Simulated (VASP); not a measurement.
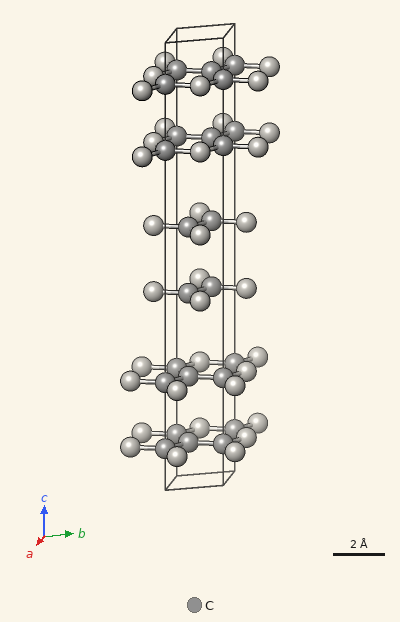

Fig. 1: The structure as given in the input (ball-and-stick view of the cell 3 times as large as that of the calculation, set on its symmetry axes, seen slightly off an axis; neighbours outside the cell are drawn fainter).

# C: geometry relaxation (part 1 of 2)

C (R-3m, 4 atoms in the cell), computed with Kohn-Sham DFT of a periodic cell, LDA, VASP PAW LDA potentials, recommended, no spin polarisation (VASP 6.6.1).

The structure derives from a Materials Project entry.

### INCAR
```
  ALGO = Normal
  EDIFF = 1E-7
  EDIFFG = -0.002
  ENCUT = 520
  IBRION = 2
  ISIF = 3
  ISMEAR = 0
  LASPH = True
  LCHARG = False
  LREAL = False
  LWAVE = False
  NELM = 60
  NSW = 80
  PREC = Accurate
  SIGMA = 0.02
```

### KPOINTS
```
k-points
0
Gamma
  3 3 3
```

### POSCAR
```
C                                       
1.0
    1.2264754359      0.7081059216      6.1357595534
   -1.2264754359      0.7081059216      6.1357595534
    0.0000000000     -1.4162118432      6.1357595534
  C             
     4
Direct
     0.9071923012173930    0.9071923012173930    0.9071923012173930
     0.2404797201385124    0.2404797201385124    0.2404797201385124
     0.7595202798614877    0.7595202798614877    0.7595202798614877
     0.0928076987826072    0.0928076987826072    0.0928076987826072
```

Machine: 4 threads of Intel Xeon @ 2.90GHz (Ice Lake), 64 GiB of memory available, shared host.

Launched with:
```bash
cat potpaw_LDA.64/C/POTCAR > POTCAR
mpirun -np 4 vasp_std > vasp.out
```

### OSZICAR
```
N       E                     dE             d eps       ncg     rms          rms(c)
DAV:   1     0.467981606973E+02    0.46798E+02   -0.87516E+03   144   0.127E+03
DAV:   2    -0.385523774892E+02   -0.85351E+02   -0.79641E+02   212   0.229E+02
DAV:   3    -0.425201542341E+02   -0.39678E+01   -0.39348E+01   188   0.506E+01
DAV:   4    -0.425646966992E+02   -0.44542E-01   -0.44529E-01   184   0.658E+00
DAV:   5    -0.425655632432E+02   -0.86654E-03   -0.86653E-03   168   0.888E-01    0.943E+00
DAV:   6    -0.404765885183E+02    0.20890E+01   -0.21271E+00   160   0.101E+01    0.540E+00
DAV:   7    -0.398202876457E+02    0.65630E+00   -0.22337E+00   168   0.104E+01    0.138E+00
DAV:   8    -0.398202433520E+02    0.44294E-04   -0.59276E-02   172   0.178E+00    0.124E-01
DAV:   9    -0.398199299810E+02    0.31337E-03   -0.13037E-03   180   0.301E-01    0.616E-02
DAV:  10    -0.398199349660E+02   -0.49849E-05   -0.68086E-05   176   0.675E-02    0.371E-02
DAV:  11    -0.398199334084E+02    0.15576E-05   -0.31679E-06   180   0.163E-02    0.138E-03
DAV:  12    -0.398199334415E+02   -0.33125E-07   -0.10633E-07   132   0.272E-03
   1 F= -.39819933E+02 E0= -.39819933E+02  d E =-.398199E+02
       N       E                     dE             d eps       ncg     rms          rms(c)
DAV:   1    -0.398198793225E+02    0.54086E-04   -0.28369E-03   168   0.573E-01    0.433E-02
DAV:   2    -0.398198592458E+02    0.20077E-04   -0.36753E-05   192   0.543E-02    0.269E-02
DAV:   3    -0.398198481453E+02    0.11101E-04   -0.15554E-05   176   0.319E-02    0.459E-03
DAV:   4    -0.398198480509E+02    0.94385E-07   -0.27217E-07   176   0.458E-03
   2 F= -.39819848E+02 E0= -.39819848E+02  d E =0.853906E-04
       N       E                     dE             d eps       ncg     rms          rms(c)
DAV:   1    -0.398199706019E+02   -0.12246E-03   -0.13286E-03   172   0.392E-01    0.300E-02
DAV:   2    -0.398199611499E+02    0.94520E-05   -0.17110E-05   184   0.371E-02    0.186E-02
DAV:   3    -0.398199559411E+02    0.52088E-05   -0.73976E-06   176   0.219E-02    0.317E-03
DAV:   4    -0.398199558953E+02    0.45788E-07   -0.12720E-07   136   0.317E-03
   3 F= -.39819956E+02 E0= -.39819956E+02  d E =-.224538E-04
       N       E                     dE             d eps       ncg     rms          rms(c)
DAV:   1    -0.398199727646E+02   -0.16824E-04   -0.42545E-04   160   0.169E-01    0.138E-02
DAV:   2    -0.398199643616E+02    0.84030E-05   -0.11161E-05   168   0.262E-02    0.725E-03
DAV:   3    -0.398199611349E+02    0.32267E-05   -0.10809E-05   172   0.223E-02    0.182E-03
DAV:   4    -0.398199611250E+02    0.99337E-08   -0.15276E-07   152   0.337E-03
   4 F= -.39819961E+02 E0= -.39819961E+02  d E =-.522968E-05
       N       E                     dE             d eps       ncg     rms          rms(c)
DAV:   1    -0.398199786454E+02   -0.17510E-04   -0.53181E-04   160   0.189E-01    0.152E-02
DAV:   2    -0.398199684044E+02    0.10241E-04   -0.13850E-05   156   0.293E-02    0.802E-03
DAV:   3    -0.398199644644E+02    0.39401E-05   -0.13230E-05   172   0.247E-02    0.203E-03
DAV:   4    -0.398199644530E+02    0.11388E-07   -0.19221E-07   156   0.373E-03
   5 F= -.39819964E+02 E0= -.39819964E+02  d E =-.855769E-05
```

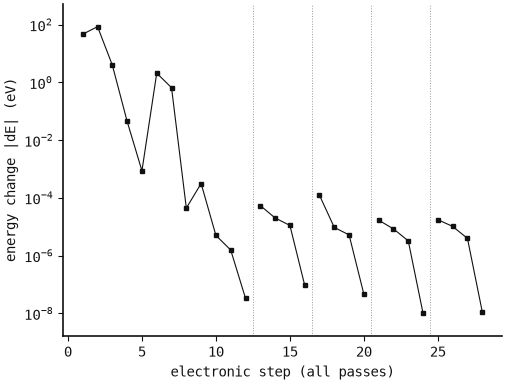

Fig. 2: Convergence of the self-consistent field: energy change |dE| against the electronic step. Each stretch between dotted lines is the SCF of one geometry step of a relaxation. The 5 ionic steps take 4 to 12 electronic steps each. The density is held fixed in the first few steps, and dE rises again when its update begins.

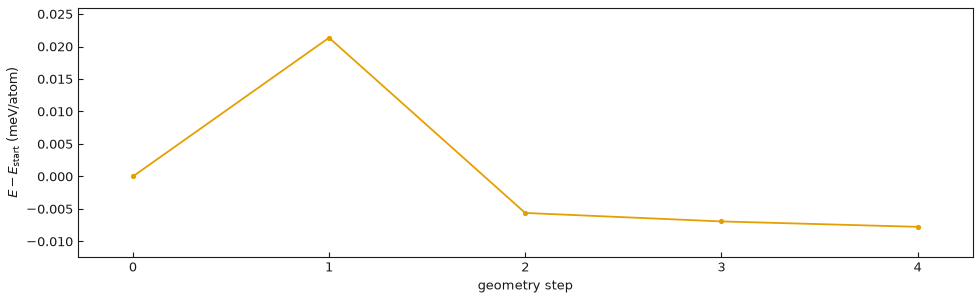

Fig. 3: Progress of the relaxation, step by step (steps are counted from 0). The atoms keep their places relative to the cell (all moves are under 0.005 Å). Cell: a = b 2.453 → 2.454 Å (0.0 %), c 18.407 → 18.420 Å (+0.1 %). Volume +0.1 %. The space group stays R-3m (No. 166). The energy falls by next to nothing (0.0 meV per atom) in 4 geometry steps. The largest force component goes from 0.001 to 0.002 eV/Å.

### Parts of OUTCAR
```
EDIFF = 1E-7
   EDIFFG = -0.002
   ENCUT = 520
   IBRION = 2
   ISIF = 3
   ISMEAR = 0
   LASPH = True
   LREAL = False
   NELM = 60
   NSW = 80
   PREC = Accurate

 ion  position               nearest neighbor table
   1  0.907  0.907  0.907-   2 1.42   2 1.42   2 1.42
   2  0.240  0.240  0.240-   1 1.42   1 1.42   1 1.42
   3  0.760  0.760  0.760-   4 1.42   4 1.42   4 1.42
   4  0.093  0.093  0.093-   3 1.42   3 1.42   3 1.42

  LATTYP: Found a trigonal (rhomboedric) cell.
 ALAT       =     6.2970787901
 COS(alpha) =     0.9241301110

  Lattice vectors:

 A1 = (   1.2264754359,   0.7081059216,   6.1357595534)
 A2 = (  -1.2264754359,   0.7081059216,   6.1357595534)
 A3 = (   0.0000000000,  -1.4162118432,   6.1357595534)

Analysis of symmetry for initial positions (statically):
=====================================================================
 Subroutine PRICEL returns:
 Original cell was already a primitive cell.

 Routine SETGRP: Setting up the symmetry group for a
 trigonal (rhombohedral) supercell.

 Subroutine GETGRP returns: Found 12 space group operations
 (whereof 12 operations were pure point group operations)
 out of a pool of 12 trial point group operations.

The static configuration has the point symmetry D_3d.

Analysis of symmetry for dynamics (positions and initial velocities):
=====================================================================
 Subroutine PRICEL returns:
 Original cell was already a primitive cell.

 Routine SETGRP: Setting up the symmetry group for a
 trigonal (rhombohedral) supercell.

 Subroutine GETGRP returns: Found 12 space group operations
 (whereof 12 operations were pure point group operations)
 out of a pool of 12 trial point group operations.

The dynamic configuration has the point symmetry D_3d.

 Subroutine INISYM returns: Found 12 space group operations
 (whereof 12 operations are pure point group operations),
 and found     1 'primitive' translations

----------------------------------------------------------------------------------------

                                     Primitive cell

  volume of cell :      31.9725

  direct lattice vectors                    reciprocal lattice vectors
     1.226475436  0.708105922  6.135759553     0.407672250  0.235369684  0.054326336
    -1.226475436  0.708105922  6.135759553    -0.407672250  0.235369684  0.054326336
     0.000000000 -1.416211843  6.135759553     0.000000000 -0.470739367  0.054326336

  length of vectors
     6.297078790  6.297078790  6.297078790     0.473863801  0.473863801  0.473863802

  position of ions in fractional coordinates (direct lattice)
     0.907192301  0.907192301  0.907192301
     0.240479720  0.240479720  0.240479720
     0.759520280  0.759520280  0.759520280
     0.092807699  0.092807699  0.092807699

  ion indices of the primitive-cell ions
   primitive index   ion index
                 1           1
                 2           2
                 3           3
                 4           4

----------------------------------------------------------------------------------------

 KPOINTS: k-points

Automatic generation of k-mesh.
 Grid dimensions read from file:
 generate k-points for:    3    3    3

 Generating k-lattice:

  Cartesian coordinates                     Fractional coordinates (reciprocal lattice)
     0.135890750  0.078456561  0.018108779     0.333333333  0.000000000 -0.000000000
    -0.135890750  0.078456561  0.018108779     0.000000000  0.333333333 -0.000000000
     0.000000000 -0.156913122  0.018108779    -0.000000000 -0.000000000  0.333333333

  Length of vectors
     0.157954600  0.157954600  0.157954601

  Shift w.r.t. Gamma in fractional coordinates (k-lattice)
     0.000000000  0.000000000  0.000000000

 Subroutine IBZKPT returns following result:
 ===========================================

 Found      6 irreducible k-points:

 Following reciprocal coordinates:
            Coordinates               Weight
  0.000000  0.000000  0.000000      1.000000
  0.333333 -0.000000  0.000000      6.000000
  0.333333  0.333333  0.000000      6.000000
 -0.333333  0.333333  0.000000      6.000000
  0.333333  0.333333  0.333333      2.000000
 -0.333333  0.333333  0.333333      6.000000
   k-points           NKPTS =      6   k-points in BZ     NKDIM =      6   number of bands    NBANDS=     12
   number of dos      NEDOS =    301   number of ions     NIONS =      4
   total plane-waves  NPLWV = 110592
   dimension x,y,z NGX =    48 NGY =   48 NGZ =   48
   dimension x,y,z NGXF=    96 NGYF=   96 NGZF=   96
   ions per type =               4
   NGX,Y,Z   is equivalent  to a cutoff of  12.67, 12.67, 12.67 a.u.
   NGXF,Y,Z  is equivalent  to a cutoff of  25.34, 25.34, 25.34 a.u.
 SYSTEM =  unknown system
   PREC   = accura    normal or accurate (medium, high low for compatibility)
   ISTART =      0    job   : 0-new  1-cont  2-samecut
   ICHARG =      2    charge: 1-file 2-atom 10-const
   ISPIN  =      1    spin polarized calculation?
   LNONCOLLINEAR =      F non collinear calculations
   LSORBIT =      F    spin-orbit coupling
   LASPH  =      T    aspherical Exc in radial PAW
   ENCUT  =  520.0 eV  38.22 Ry    6.18 a.u.  11.71 11.71 11.71*2*pi/ulx,y,z
   NELM   =     60;   NELMIN=  2; NELMDL= -5     # of ELM steps
   EDIFF  = 0.1E-06   stopping-criterion for ELM
   LREAL  =      F    real-space projection
   EDIFFG = -.2E-02   stopping-criterion for IOM
   NSW    =     80    number of steps for IOM
   IBRION =      2    ionic relax: 0-MD 1-quasi-New 2-CG
   NFREE  =      1    steps in history (QN), initial steepest desc. (CG)
   ISIF   =      3    stress and relaxation
   ISYM   =      2    0-nonsym 1-usesym 2-fastsym
   POTIM  = 0.5000    time-step for ionic-motion
   TEBEG  =    0.0;   TEEND  =   0.0 temperature during run
   PSTRESS=    0.0 pullay stress
   NELECT =      16.0000    total number of electrons
   NUPDOWN=      -1.0000    fix difference up-down
   EMIN   =  10.00;   EMAX   =-10.00  energy-range for DOS
   EFERMI =   0.00;   METHOD = LEGACY
   ISMEAR =     0;   SIGMA  =   0.02  broadening in eV -4-tet -1-fermi 0-gaus
   EFERMI_NEDOS =   21; number of points for ismear=-14 and -15
   IALGO  =     38    algorithm
   IMIX   =      4    mixing-type and parameters
     AMIX     =   0.40;   BMIX     =  1.00
     AMIX_MAG =   1.60;   BMIX_MAG =  1.00
  volume/ion in A,a.u.               =       7.99        53.94
  Fermi-wavevector in a.u.,A,eV,Ry     =   1.299738  2.456149 22.984591  1.689320
  Thomas-Fermi vector in A             =   2.430983
   LORBIT       =      0    0 simple, 1 ext, 2 COOP (PROOUT), +10 PAW based schemes
   GGA     = CA    functional components
   LHFCALC =     F    Hartree Fock is set to
   AEXX    =    0.0000 exact exchange contribution
   IVDW    =     0    specifies the selected vdW correction
   LEPSILON=     F    determine dielectric tensor
   LRPA    =     F    only Hartree local field effects (RPA)
 conjugate gradient relaxation of ions
 non-spin polarized calculation
 Gauss-broadening in eV      SIGMA  =   0.02
  energy-cutoff  :      520.00
  volume of cell :       31.97
 maximum number of plane-waves:       869
 NGX is ok and might be reduce to    48
   NGX = 23   NGY = 23   NGZ = 23

--------------------------------------- Ionic step        1  -------------------------------------------

 number of electron      16.0000000 magnetization

 Free energy of the ion-electron system (eV)
  ---------------------------------------------------
  ext. energy  EPLUGINS =         0.00000000
  ---------------------------------------------------
  free energy    TOTEN  =       -39.81993344 eV

  energy without entropy =      -39.81993344  energy(sigma->0) =      -39.81993344

------------------------ aborting loop because EDIFF is reached ----------------------------------------

  FORCE on cell =-STRESS in cart. coord.  units (eV):
  Direction    XX          YY          ZZ          XY          YZ          ZX
  --------------------------------------------------------------------------------------
  -------------------------------------------------------------------------------------
  Total        0.0752962      0.0752962      0.0227165      0.0000000      0.0000000      0.0000000
  in kB        3.7731742      3.7731742      1.1383484      0.0000000      0.0000000      0.0000000
  external PRESSURE =       2.8948989 kB  Pullay stress =       0.0000000 kB

 VOLUME and BASIS-vectors are now :
 -----------------------------------------------------------------------------
  energy-cutoff  :      520.00
  volume of cell :       31.97
      direct lattice vectors                 reciprocal lattice vectors
     1.226475436  0.708105922  6.135759553     0.407672250  0.235369684  0.054326336
    -1.226475436  0.708105922  6.135759553    -0.407672250  0.235369684  0.054326336
     0.000000000 -1.416211843  6.135759553     0.000000000 -0.470739367  0.054326336

 POSITION                                       TOTAL-FORCE (eV/Angst)
 -----------------------------------------------------------------------------------
      0.00000      0.00000     16.69894         0.000000     -0.000000      0.000090
      0.00000      0.00000      4.42658         0.000000     -0.000000      0.001036
      0.00000      0.00000     13.98070         0.000000     -0.000000     -0.001036
      0.00000      0.00000      1.70834         0.000000      0.000000     -0.000090
 -----------------------------------------------------------------------------------
    total drift:                               -0.000000     -0.000000     -0.000000
```

Cost: the LDA cell relaxation behind this (4 atoms in its input) took 7.1 s on 4 MPI ranks of Intel Xeon Platinum 8375C (Ice Lake). The machine was shared, so the time is rough.
